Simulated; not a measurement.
# Electron–phonon scattering in CaSi2 (P-3m1), part 2 of 4

Each step names its level of theory.

So far. Step 2 (Rough relaxation): The largest force is now 7.5e-4 eV/Å and the largest stress component 0.10 GPa.

### 3. Relaxation

Level of this step: DFT PBEsol, scalar-relativistic, plane waves, PAW.

The structure is brought to rest under this functional.

Contents of input.yaml:

```yaml
crystal:
  lattice:
    - [3.9142040386, 0.0, 0.0]
    - [-1.9571020193, 3.389800133, 0.0]
    - [0.0, 0.0, 4.6296788224]
  atoms:
    - { symbol: Ca, position: [0.0, 0.0, 0.0] }
    - { symbol: Si, position: [0.3333333333, 0.6666666667, 0.4223520127] }
    - { symbol: Si, position: [0.6666666667, 0.3333333333, 0.5776479873] }
kpoints:
  mp_grid: { grid: [9, 9, 6] }
hamiltonian:
  xc: pbesol
scf:
  occupations: { method: gaussian, width: 0.1 }
output:
  forces: true
  stress: true
  eigenvalues: true
  write_density: true
  write_potential: true
  elf: true
  volumetric_format: npy
relax:
  adjacent_minimum: "off"
  f_tol: 0.005
  max_steps: 80
  cell: { stress_tol: 0.05 }
```

Launch:

```console
> dft run input.yaml --threads 4 --pin off --max-ram 10240MiB --backend cpu --events-out ev --progress --plain --runs-dir out
```

Numbers of over 12 decimals in the logs are rounded to 6 here.

The log of the run:

```text
[the first part of the log is left out]
  E_paw        = -1834.493273  (= ΣΔE_a)
  E_vpaw       = -69.589196  (= ΣTr[D̂ρ^β])
  E_aug_tail   = 0.000007  (compensation charges beyond the density's cutoff)
  E_ewald      = -909.849069
  E_core_change = 0.181916  (= ΣΔE_core)
  E_smearing   = -0.004857  (= −TS)
  E_closure    = 0.000000  (closes the sum)
  Σ components = -3037.952229   (vs F -3037.952229, Δ=0.00e0)
--- Forces (eV/Å), atoms counted from 1 ---
  atom   1  Ca    -0.00000000    -0.00000000     0.00000000
  atom   2  Si    -0.00000000    -0.00000000    -0.00010066
  atom   3  Si     0.00000000     0.00000000     0.00010066
  max |Σ_I F_I| component: 1.85e-17 eV/Å
--- Stress (GPa, compression-positive) ---
       -0.001322      -0.000000       0.000000
       -0.000000      -0.001322      -0.000000
        0.000000      -0.000000       0.017959
  P = ⅓ Tr σ = 0.0051 GPa (0.051 kbar)
--- Band table (eV; the first three rows and the last of 62) ---
[...]
--- Relaxed structure (6 steps of the walk, 6 accepted, 1 SCFs on fresh bases) ---
[...]
cell:  # Å, volume = 62.3442 Å³
    - [3.876251, 0, 0]
    - [-1.938125, 3.356932, 0]
    - [0, 0, 4.791172]
  atoms:
    - { symbol: Ca, position: [0, 0, 0] }
    - { symbol: Si, position: [0.333333, 0.666667, 0.414981] }
    - { symbol: Si, position: [0.666667, 0.333333, 0.585019] }
```

Elapsed: 5.9 s, on 4 threads of Arm Neoverse V1, shared host; peak memory 0.42 GiB.

Step by step:

| step | energy less that of the first step (eV) | largest force component (eV/Å) | pressure (GPa) | volume (Å³) |
| --- | --- | --- | --- | --- |
| 1 | 0.0000 | 0.1485 | 0.09 | 61.43 |
| 2 | -0.0162 | 0.1048 | 0.54 | 61.66 |
| 3 | -0.0193 | 0.0348 | 0.08 | 62.41 |
| 4 | -0.0198 | 0.0110 | 0.10 | 62.26 |
| 5 | -0.0198 | 0.0033 | -0.04 | 62.37 |
| 6 | -0.0198 | 0.0001 | 0.00 | 62.34 |
| 7 | -0.0200 | 0.0001 | 0.01 | 62.34 |

The log counts 1 steps on a newly chosen plane-wave basis, not all of them marked here; energy and pressure can jump at such steps.

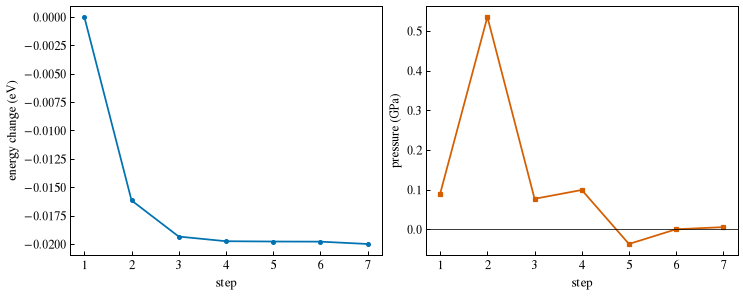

Energy and pressure along the relaxation.

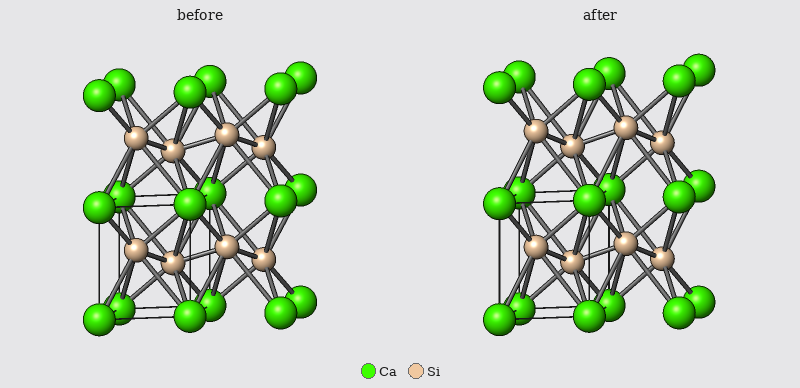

The structure before and after the relaxation, drawn at the same scale.

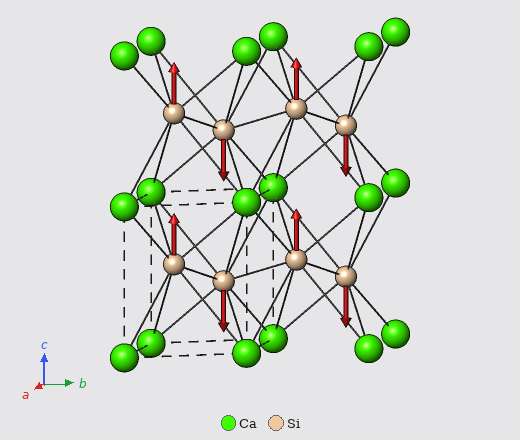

Displacements in the relaxation, exaggerated, measured against the changing cell; the longest in the cell stands for 0.04 Å. 1×2×2 cells are drawn. Some periodic images of atoms are drawn too.

| conventional cell, symmetrised | before | after | change |
| --- | --- | --- | --- |
| a (Å) | 3.914 | 3.876 | -1.0 % |
| b (Å) | 3.914 | 3.876 | -1.0 % |
| c (Å) | 4.630 | 4.791 | +3.5 % |
| volume (Å³/atom) | 20.48 | 20.78 | +1.5 % |

The atoms that moved most (Å, as changes of fractional coordinates times the final cell):

| atom | dx | dy | dz | length |
| --- | --- | --- | --- | --- |
| Si2 | 0.000 | 0.000 | -0.035 | 0.035 |
| Si3 | 0.000 | 0.000 | 0.035 | 0.035 |

Final coordinates:

```cif
data_structure
_symmetry_space_group_name_H-M 'P 1'
_symmetry_Int_Tables_number 1
_cell_length_a 3.8763
_cell_length_b 3.8763
_cell_length_c 4.7912
_cell_angle_alpha 90.000
_cell_angle_beta 90.000
_cell_angle_gamma 120.000
_cell_volume 62.34
loop_
_atom_site_label
_atom_site_type_symbol
_atom_site_fract_x
_atom_site_fract_y
_atom_site_fract_z
_atom_site_occupancy
Ca1 Ca 0.00000 0.00000 0.00000 1
Si2 Si 0.33333 0.66667 0.41498 1
Si3 Si 0.66667 0.33333 0.58502 1
```

Numbers from this step:

```yaml
pressure: 0.005105 GPa
volume_per_atom: 20.78 Å³
```

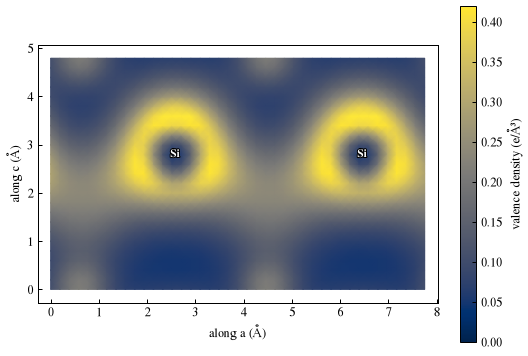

Valence density in the ac plane at fractional y = 0.333, with atoms of Si within 0.2 Å of it. It is the smooth field of the valence electrons, not physical close to the nuclei.

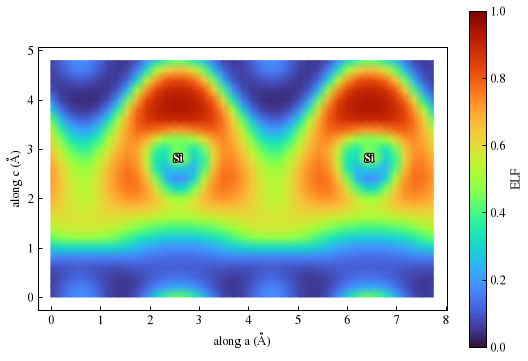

ELF in the ac plane at fractional y = 0.333, with atoms of Si within 0.2 Å of it. It is the smooth field of the valence electrons, not physical close to the nuclei.

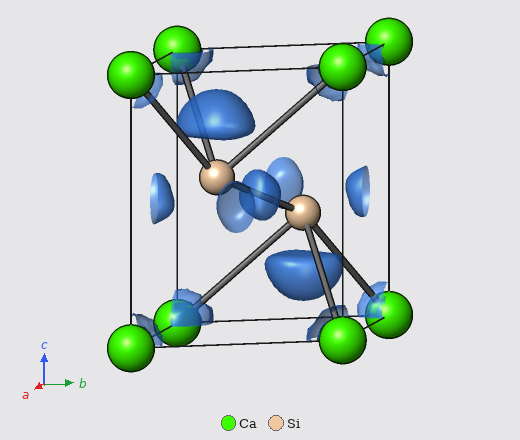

Surface of ELF = 0.85. Bonds to atoms that aren't drawn are left out.

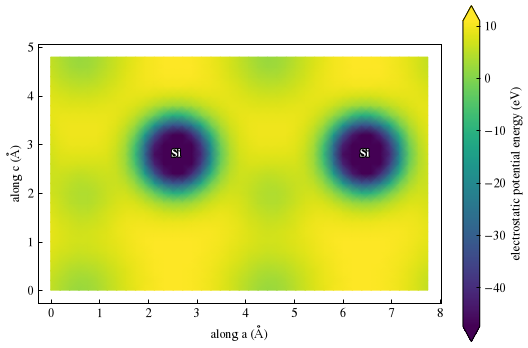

Electrostatic potential energy in the ac plane at fractional y = 0.333, with atoms of Si within 0.2 Å of it. With pseudopotentials it is smooth inside the atoms' cores, unlike the true potential.

The largest force is now 1.0e-4 eV/Å and the largest stress component 0.018 GPa.

### 4. Tight relaxation

Phonons are second derivatives about the minimum, so the remaining forces must be small: the thresholds are tightened.

Contents of input.yaml:

```yaml
crystal:
  lattice:
    - [3.8762508997, 0.0, 0.0]
    - [-1.9381254498, 3.3569317506, 0.0]
    - [0.0, 0.0, 4.7911724619]
  atoms:
    - { symbol: Ca, position: [0.0, 0.0, 0.0] }
    - { symbol: Si, position: [0.3333333333, 0.6666666667, 0.4149805636] }
    - { symbol: Si, position: [0.6666666667, 0.3333333333, 0.5850194364] }
kpoints:
  mp_grid: { grid: [9, 9, 6] }
hamiltonian:
  xc: pbesol
scf:
  occupations: { method: methfessel_paxton, width: 0.2 }
output:
  forces: true
  stress: true
  eigenvalues: true
relax:
  adjacent_minimum: "off"
  f_tol: 0.001
  max_steps: 60
  cell: { stress_tol: 0.01 }
```

The log of the run:

```text
[the first part of the log is left out]
  E_paw        = -1834.492811  (= ΣΔE_a)
  E_vpaw       = -69.588779  (= ΣTr[D̂ρ^β])
  E_aug_tail   = 0.000007  (compensation charges beyond the density's cutoff)
  E_ewald      = -909.795612
  E_core_change = 0.181916  (= ΣΔE_core)
  E_smearing   = -0.003274  (= −TS)
  E_closure    = -0.000000  (closes the sum)
  Σ components = -3037.951380   (vs F -3037.951380, Δ=0.00e0)
--- Forces (eV/Å), atoms counted from 1 ---
  atom   1  Ca     0.00000000     0.00000000     0.00000000
[...]
-0.000000       0.004227       0.000000
       -0.000000       0.000000       0.007109
  P = ⅓ Tr σ = 0.0052 GPa (0.052 kbar)
--- Band table (eV; the first three rows and the last of 62) ---
[...]
--- Relaxed structure (2 steps of the walk, 2 accepted, 1 SCFs on fresh bases) ---
[...]
cell:  # Å, volume = 62.3546 Å³
    - [3.875994, -2.8865661913838424e-11, 0]
    - [-1.937997, 3.356709, 0]
    - [0, 0, 4.792609]
  atoms:
    - { symbol: Ca, position: [0, 0, 0] }
    - { symbol: Si, position: [0.333333, 0.666667, 0.414959] }
    - { symbol: Si, position: [0.666667, 0.333333, 0.585041] }
```

The job ended after 2.6 s (4 threads; peak memory 0.42 GiB).

Little changed from the start: no atom moved by 0.005 Å and no cell edge by 0.1 %.

Numbers from this step:

```yaml
pressure: 0.005187 GPa
```

The largest force is now 7.9e-4 eV/Å and the largest stress component 0.0071 GPa, small enough for phonons.

### 5. Phonons: q 2×2×2, k 6×6×4

Couplings are defined for a stable lattice alone, so phonons come first.

Contents of input.yaml:

```yaml
crystal:
  lattice:
    - [3.8759938627, 0.0, 0.0]
    - [-1.9379969313, 3.35670915, 0.0]
    - [0.0, 0.0, 4.7926089895]
  atoms:
    - { symbol: Ca, position: [0.0, 0.0, 0.0] }
    - { symbol: Si, position: [0.3333333333, 0.6666666667, 0.4149587504] }
    - { symbol: Si, position: [0.6666666667, 0.3333333333, 0.5850412496] }
kpoints:
  mp_grid: { grid: [6, 6, 4] }
hamiltonian:
  xc: pbesol
scf:
  occupations: { method: methfessel_paxton, width: 0.2 }
output:
  eigenvalues: true
phonons:
  method: dfpt
  qmesh: [2, 2, 2]
  temperatures: { t_max: 1000, t_step: 50 }
  qpath:
    path:
      - [[0.0, 0.0, 0.0], [0.5, 0.0, 0.0], [0.33333333, 0.33333333, 0.0], [0.0, 0.0, 0.0], [0.0, 0.0, 0.5], [0.5, 0.0, 0.5], [0.33333333, 0.33333333, 0.5], [0.0, 0.0, 0.5]]
      - [[0.5, 0.0, 0.5], [0.5, 0.0, 0.0]]
      - [[0.33333333, 0.33333333, 0.5], [0.33333333, 0.33333333, 0.0]]
    npoints: 10
```

The log of the run:

```text
Warning: phonons: the dynamical matrix that this run interpolates holds no multipole term above the dipole-dipole one, and a site of this crystal is no centre of inversion, so its interpolated transverse optical and acoustic branches and sound speeds can stay off near Gamma, and the density of states and the thermodynamics with them. What a run solves at a wave vector of phonons.qpoints, Gamma apart, where the deck admits one, is free of this, and under fd what a larger phonons.supercell samples
[...]
Crystal: 3 atoms, lattice volume = 62.355 Å³
Basis set: ecut = 420 eV, 1241 PW (Γ), exchange–correlation on 54×54×72 points (8 copies of the dense FFT grid, shifted against one another)
Bands: 13, of which v1, the nominal top of the filled ones, is band 9 counted from 1 (8 counted from 0)
Symmetry: 12 space group operations
k-points: 24 of 144
[...]
SCF iter   1: F=—  HF=-3037.943942 eV  |F-HF|=—  |Δ(HF+E_count)|=         —  Δρ=4.66e-3  dr2=1.62e-2  ethr=1.77e-3  ⟨swp⟩=6.3  Hψ=2063  notcnv=0
[...]
SCF iter   9: F=-3037.939577 eV  HF=-3037.939577 eV  |F-HF|=9.09e-13  |Δ(HF+E_count)|=  2.73e-12  S|Δr|=    0.00e0  Δρ=2.13e-8  dr2=2.13e-13  ethr=1.00e-12  ⟨swp⟩=5.2  Hψ=1221  notcnv=0
SCF 1 converged in 9 iterations: F = -3037.939577 eV  dr2 = 2.13e-13
[...]
SCF iter   1: F=—  HF=-3037.939578 eV  |F-HF|=—  |Δ(HF+E_count)|=         —  Δρ=3.16e-7  dr2=4.16e-11  ethr=1.59e-7  ⟨swp⟩=3.1  Hψ=3018  notcnv=0
eigensolver tolerance schedule: the retry pair's looser diagonalisation over-reported the residual by 687229.22 of it (diagonalisation noise at an unbounded share of the residual, at the tolerance the schedule requests for it); recorded, not acted on — ethr = c·dr2/N_el stays at c = 1.0e-1
[...]
SCF iter   2: F=—  HF=-3037.939577 eV  |F-HF|=—  |Δ(HF+E_count)|=   1.37e-6  S|Δr|=    0.00e0  Δρ=2.15e-7  dr2=2.87e-11  ethr=1.00e-12  ⟨swp⟩=3.2  Hψ=753  notcnv=0
SCF iter   3: F=-3037.939577 eV  HF=-3037.939577 eV  |F-HF|=4.55e-12  |Δ(HF+E_count)|=  8.64e-12  S|Δr|=    0.00e0  Δρ=1.21e-7  dr2=6.45e-12  ethr=1.00e-12  ⟨swp⟩=1.3  Hψ=841  notcnv=0
SCF 2 converged in 3 iterations: F = -3037.939577 eV  dr2 = 6.45e-12
phonons: the bands overlap, so this run is a metal and interpolates without the dipole-dipole term. If the crystal is really an insulator or semiconductor, its LO-TO splitting is missing
NSCF: frozen V_eff on 24 k-points
WARN: eigensolver did not converge in 2 slots of this pass, the one above among them; of largest residual over every band (k=3): 1 band(s) unlocked (lowest unlocked band 12, counted from 0; max residual 9.88e-4 eV among the unlocked bands, 9.88e-4 eV over every band); of lowest unlocked band (k=3): band 12
[...]
DFPT response loops at q = (0, 0, 0) (fractional): preconditioner auto → Kerker (q_TF=auto, 2.218 Å⁻¹) (partly filled bands, converged f_vac=0.000); β = 1.00, the filter's whole step (`scf.mixing.beta` (0.50) is not read by the response loops under this deck's `scf.mixing.preconditioner`; to damp them name `kerker` or `kerker_dos`, under which they read `scf.mixing.beta`, and type it under 1.00, their step now; both keys bind the ground state too); Broyden in place of MSR1
[...]
SCF converged after 9 iterations
Stability not checked: this state was not tested for a lower state beside it, because cold or Methfessel-Paxton smearing, or corrected tetrahedra, fill the levels in a way that the test cannot read (fill_not_monotonic; see scf.lower_state_search)
Free energy (F): -3037.939577 eV
[...]
Internal energy: -3037.934270 eV  (E = F + TS)
E sigma→0 (E₀):  -3037.938250 eV
Entropy (-TS):   -0.005307 eV (-1.769 meV/atom)
Fermi energy:    8.170212 eV
[...]
--- Band table (eV; the first three rows and the last of 24) ---
  k-point 0: bands = [... 5 lower, 4.2783, 6.2965, 6.5746, 6.5746, 9.4083, 10.2776, 10.2776, 11.5563]
  k-point 1: bands = [... 5 lower, 2.9886, 6.7311, 6.7311, 8.0639, 9.4837, 9.4837, 9.5526, 11.1491]
  k-point 2: bands = [... 5 lower, 2.1861, 6.9240, 6.9240, 9.0147, 9.0147, 9.6795, 10.3314, 10.4931]
  k-point 23: bands = [... 5 lower, -0.0534, 3.3403, 5.6420, 5.6420, 9.0240, 11.4720, 11.4720, 12.5437]
--- Phonons (Γ-DFPT): 4 representative perturbations + reference (Σ response iterations 12) ---
  ASR residual: 1.402e-5 → 0.000e0 eV/Å²; symmetrization residual: 3.959e-6 eV/Å²
  ASR residual per site (eV/Å²): 1.40e-5 1.26e-5 1.26e-5
  Γ frequencies (cm⁻¹): 0.00 0.00 0.00 187.48 187.48 219.63 266.56 432.16 432.16
--- Phonons (arbitrary-q DFPT): 4 irreducible q on the 2×2×2 mesh ---
  q = [0.0000, 0.0000, 0.0000] (star 1, of the zone-centre solve; hermiticity 7.61e-7, symmetrization 1.43e-11): -0.00 0.00 0.00 187.48 187.48 219.63 266.56 432.16 432.16
  q = [0.0000, 0.0000, -0.5000] (star 1, 4 solved perturbations in 142 linear systems a pass and spin channel, the states on 47 of 144 k-point pairs; hermiticity 1.05e-6, symmetrization 8.94e-10): 126.17 126.17 134.09 134.09 137.90 167.34 284.72 438.63 438.63
  q = [0.0000, -0.5000, 0.0000] (star 3, 6 solved perturbations on 47 of 144 k-point pairs; hermiticity 7.47e-7, symmetrization 9.07e-11): 123.79 150.35 152.57 157.64 177.95 242.97 374.70 374.80 422.27
[...]
sum rule: each row above includes the acoustic sum rule's correction from the zone centre's row sums; it moved no ω² by more than (0.35 cm⁻¹)²
  mesh force constants: q→R imaginary residual 1.55e-17; ASR residual 1.402e-5 → 0.000e0 eV/Å²; symmetrization residual 3.553e-15 eV/Å²
  interpolated dispersion: 93 rows × 9 modes
  density of states and harmonic sums: on the 18×18×14 q-mesh, interpolated from the force constants of a 2×2×2 supercell (no non-analytic term)
  largest difference from the sums on the solved wave vectors: F 7.84e-2 eV, S 1.11e-4 and C_V 3.23e-5 eV/K
  zero-point energy: 0.129963 eV/cell   skipped modes (ω ≤ 0): 3   left out of the sums: 7.35e-5 of the cell's modes: C_V's classical limit lies that fraction below 3 k_B per atom; for a crystal, a wire or a layer, F and S can be off by more, and a phonons.interpolated_qmesh denser along its periods is the remedy for the sampling
```

It took 19 s on 4 threads; peak memory 0.53 GiB; 71 s of CPU time.

Numbers from this step:

| Item | Value |
| --- | --- |
| zero point energy | 0.1300 eV/cell |
| share of imaginary modes in the plain interpolation between solved wavevectors | 0 |
| highest frequency, solved or plainly interpolated | 438.6 cm⁻¹ |
| Debye temperature (second moment) | 485 K |

Solved on the 2×2×2 mesh alone; all other wavevectors are interpolated. Phonon branches along the path, in cm⁻¹:

| point | branch 1 | branch 2 | branch 3 | branch 4 | branch 5 | branch 6 | branch 7 | branch 8 | branch 9 |
| --- | --- | --- | --- | --- | --- | --- | --- | --- | --- |
| Γ | 0 | 0 | 0 | 188 | 188 | 220 | 267 | 432 | 432 |
| M | 124 | 150 | 153 | 158 | 178 | 243 | 375 | 375 | 422 |
| K | 102 | 118 | 118 | 230 | 230 | 241 | 365 | 365 | 420 |
| Γ | 0 | 0 | 0 | 188 | 188 | 220 | 267 | 432 | 432 |
| A | 126 | 126 | 134 | 134 | 138 | 167 | 285 | 439 | 439 |
| L | 93 | 93 | 163 | 188 | 206 | 220 | 362 | 374 | 419 |
| H | 142 | 160 | 160 | 184 | 184 | 204 | 366 | 366 | 416 |
| A | 126 | 126 | 134 | 134 | 138 | 167 | 285 | 439 | 439 |
| jump to L | 93 | 93 | 163 | 188 | 206 | 220 | 362 | 374 | 419 |
| M | 124 | 150 | 153 | 158 | 178 | 243 | 375 | 375 | 422 |
| jump to H | 142 | 160 | 160 | 184 | 184 | 204 | 366 | 366 | 416 |
| K | 102 | 118 | 118 | 230 | 230 | 241 | 365 | 365 | 420 |

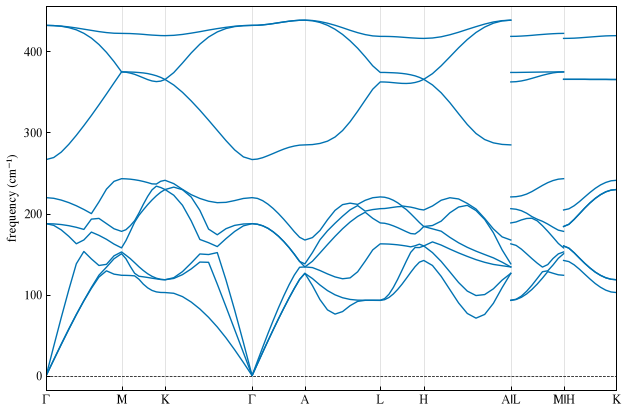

Phonon branches along the path.

Lowest modes at the softest wavevector of the mesh. The modes at q = (0.500, 0.000, 0.500) (shares of kinetic energy by element, %):

| mode | frequency (cm⁻¹) | Ca % | Si % |
| --- | --- | --- | --- |
| 1 | 92.8 | 55 | 45 |
| 2 | 93.0 | 49 | 51 |
| 3 | 162.6 | 87 | 13 |
| 4 | 188.4 | 0 | 100 |
| 5 | 206.0 | 51 | 49 |
| 6 | 220.5 | 55 | 45 |

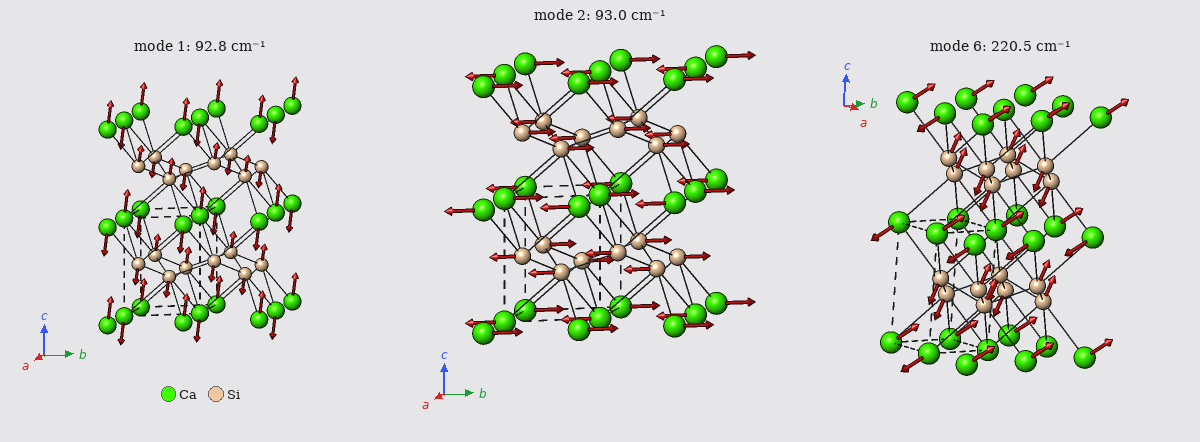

Displacement patterns of modes 1, 2 and 6 at q = (0.500, 0.000, 0.500); arrows are exaggerated. Bonds to atoms that aren't drawn are left out. 2×2×2 cells are drawn. Some periodic images of atoms are drawn too.

Among the solved wavevectors the lowest mode, translations apart, is 92.8 cm⁻¹, so these are real on this k mesh.

(Part 2 of 4 ends here.)

[Logs are printed without paths, hosts, clocks, repeated set-up lines and the standing remarks that a program may print on its own settings, such as how far it seeks lower states.]

[Hosts, paths, dates, database ids (printed as entryN), source tags and the programs' standing remarks are cut or masked in the printed files.]
